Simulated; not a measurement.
Run report: PH$_{3}$, geometry relaxation

System: PH$_{3}$.
Method: RKS PBE0-D4/def2-TZVP.

Figures and captions count atoms from 1; the log counts them from 0 in places.

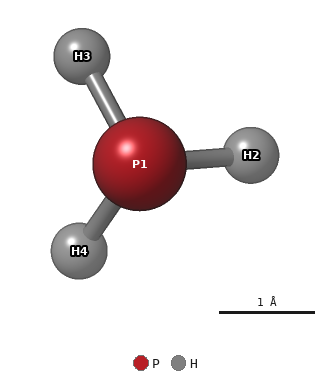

**Figure 1.** The input geometry (ball-and-stick view, seen on its broad side; atoms are numbered from 1 in the order of the input).

**Input file**
```yaml
crystal:
  periodic: [false, false, false]
  atoms:
    - {symbol: P, position_ang: [0.185051, -0.201869, -1.738014]}
    - {symbol: H, position_ang: [0.415968, -1.040644, -2.859576]}
    - {symbol: H, position_ang: [1.162344, 0.747785, -2.132127]}
    - {symbol: H, position_ang: [-0.876166, 0.499378, -2.365746]}
basis:
  gaussian: {orbitals: def2-TZVP}
hamiltonian: {xc: pbe0, dispersion: d4}
relax: {f_tol: 0.005, max_steps: 200}
```

Run on 4 threads of Intel Xeon, 31 GiB of memory available, shared host.

Launched with:
```bash
dft run in.yaml --threads 4 --pin off --events-out ev --progress --plain --max-ram 9574MiB
```

**What the program printed**
```
Functional definition: PBE0
  name "PBE0"
  cite "Adamo & Barone, J. Chem. Phys. 110, 6158 (1999) doi:10.1063/1.478522"
  cite "Perdew, Burke & Ernzerhof, Phys. Rev. Lett. 77, 3865 (1996) doi:10.1103/PhysRevLett.77.3865"
  parent pbe
  parameter a = 0.25
  parameter kappa = 0.804
  parameter beta = 0.06672455060314922
  exchange = (1 - a)*pbe_x(kappa = kappa, mu = beta*pi^2/3) + a*exact_x
  correlation = pbe_c(beta = beta)
414 factors; their error is unknown
mean field evaluation 1: about -9333.5460 eV, gradient 1.1e1 eV
mean field evaluation 2: about -9333.7803 eV, gradient 8.0e0 eV
mean field evaluation 4: about -9333.9330 eV, gradient 2.2e-1 eV
mean field evaluation 8: about -9333.9413 eV, gradient 9.3e-4 eV
mean field -9333.94128540 eV, -343.0160154657 hartree, gradient 4.9e-5 eV, S^2 0.000000; 0 other end points of the search recorded, 0 dependent functions left out
the calculation of the forces begins
reference -9333.94130779 eV, -343.0160162885 hartree; 9, 9 occupied and 46, 46 virtual orbitals, 414 factors
relax step   1: F+E_penalty+E_count = -9333.96513735 eV  Δ(F+E_penalty+E_count) = +0.000e0 eV  max|allowed force component| = 9.326e-2 eV/Å  Δτ_max = 0.0000 Å  (20 SCF iters, accepted)
these checks for a lower state are left out or cut short: starts, cluster_reference, orbital_swaps, neighbouring_geometries, increment
414 factors; their error is unknown
mean field evaluation 16: about -9333.9418 eV, gradient 1.5e-5 eV
mean field -9333.94176676 eV, -343.0160331554 hartree, gradient 1.9e-5 eV, S^2 0.000000; 0 other end points of the search recorded, 0 dependent functions left out
the calculation of the forces begins
reference -9333.94178916 eV, -343.0160339785 hartree; 9, 9 occupied and 46, 46 virtual orbitals, 414 factors
relax step   2: F+E_penalty+E_count = -9333.96562993 eV  Δ(F+E_penalty+E_count) = -4.926e-4 eV  max|allowed force component| = 1.358e-2 eV/Å  Δτ_max = 0.0077 Å  (24 SCF iters, accepted)
these checks for a lower state are left out or cut short: starts, cluster_reference, orbital_swaps, neighbouring_geometries, increment
414 factors; their error is unknown
mean field -9333.94179680 eV, -343.0160342594 hartree, gradient 6.2e-5 eV, S^2 0.000000; 0 other end points of the search recorded, 0 dependent functions left out
the calculation of the forces begins
reference -9333.94181920 eV, -343.0160350826 hartree; 9, 9 occupied and 46, 46 virtual orbitals, 414 factors
relax step   3: F+E_penalty+E_count = -9333.96565910 eV  Δ(F+E_penalty+E_count) = -2.917e-5 eV  max|allowed force component| = 2.736e-3 eV/Å  Δτ_max = 0.0016 Å  (16 SCF iters, accepted)
414 factors; their error is unknown
mean field evaluation 32: about -9333.9418 eV, gradient 7.7e-3 eV
```

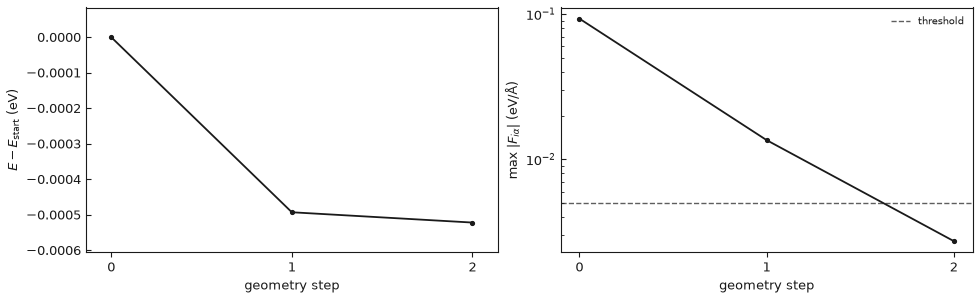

**Figure 2.** Progress of the relaxation, step by step (the first geometry is step 0 here and step 1 in the log). Over 2 geometry steps the energy falls by 0.001 eV. Largest force component: 0.093 eV/Å at the start, 0.0027 eV/Å at the end. The largest moves after the best rigid fit, 0.006 Å, are those of P1 and H2. By element the largest moves are P 0.006 Å, H 0.006 Å. (Atoms are counted from 1 in the order of the input.)

```
mean field -9333.94179680 eV, -343.0160342594 hartree, gradient 6.2e-5 eV, S^2 0.000000; 1 other end points of the search recorded, 0 dependent functions left out
the calculation of the forces begins
reference -9333.94181920 eV, -343.0160350826 hartree; 9, 9 occupied and 46, 46 virtual orbitals, 414 factors
Total energy: -9333.96568150 eV, -343.0169120061 hartree
Atom 0 at     0.184648    -0.203860    -1.731845 Å, force     0.000100    -0.002309     0.002736 eV/Å
Atom 1 at     0.415205    -1.034605    -2.859807 Å, force     0.000170    -0.000698    -0.000883 eV/Å
Atom 2 at     1.160041     0.745428    -2.135395 Å, force     0.001963     0.001721    -0.000648 eV/Å
Atom 3 at    -0.872697     0.497687    -2.368416 Å, force    -0.002232     0.001287    -0.001205 eV/Å
Dipole moment:     0.009287     0.051289    -0.135558 e Å
```

**Trajectory as extended XYZ (Å, eV, eV/Å), 3 frames, from step=1 to step=3**
```
4
Properties=species:S:1:pos:R:3:forces:R:3 step=1 energy=-9333.96514
P     0.1851   -0.2019   -1.7380   -0.0032  -0.0451   0.0933
H     0.4160   -1.0406   -2.8596   -0.0018   0.0309  -0.0209
H     1.1623    0.7478   -2.1321    0.0042   0.0069  -0.0354
H    -0.8762    0.4994   -2.3657    0.0007   0.0074  -0.0370
4
Properties=species:S:1:pos:R:3:forces:R:3 step=2 energy=-9333.96563
P     0.1845   -0.2038   -1.7309    0.0014  -0.0095   0.0021
H     0.4150   -1.0330   -2.8597    0.0019  -0.0118  -0.0023
H     1.1595    0.7445   -2.1360    0.0104   0.0119   0.0015
H    -0.8718    0.4969   -2.3689   -0.0136   0.0095  -0.0013
4
Properties=species:S:1:pos:R:3:forces:R:3 step=3 energy=-9333.96566
P     0.1846   -0.2039   -1.7318    0.0001  -0.0023   0.0027
H     0.4152   -1.0346   -2.8598    0.0002  -0.0007  -0.0009
H     1.1600    0.7454   -2.1354    0.0020   0.0017  -0.0006
H    -0.8727    0.4977   -2.3684   -0.0022   0.0013  -0.0012
```

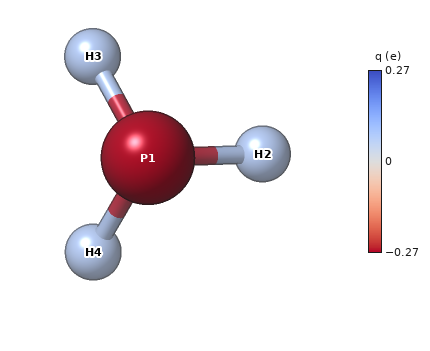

**Figure 3.** Mulliken charges, as the colour of each atom (ball-and-stick view, seen at a tilt; atoms are numbered from 1 in the order of the input; Mulliken charges depend strongly on the basis). By element: P −0.26 and H +0.09 e.

**Summary**

```tsv
quantity	value
outcome	converged
total energy	−9333.9657 eV
mean-field energy	−9333.9418 eV
dispersion energy	−0.0239 eV
SCF solution under orbital rotations	stable
largest force (length of the vector) at the end	0.004 eV/Å
dipole moment	0.70 D
peak memory	0.42 GiB
```

The PBE0-D4/def2-TZVP relaxation behind this (4 atoms in its input) needed 0.5 s (wall time) on 4 threads of Intel Xeon 6975P-C. The machine was shared, so the time is rough. The program was a development build.
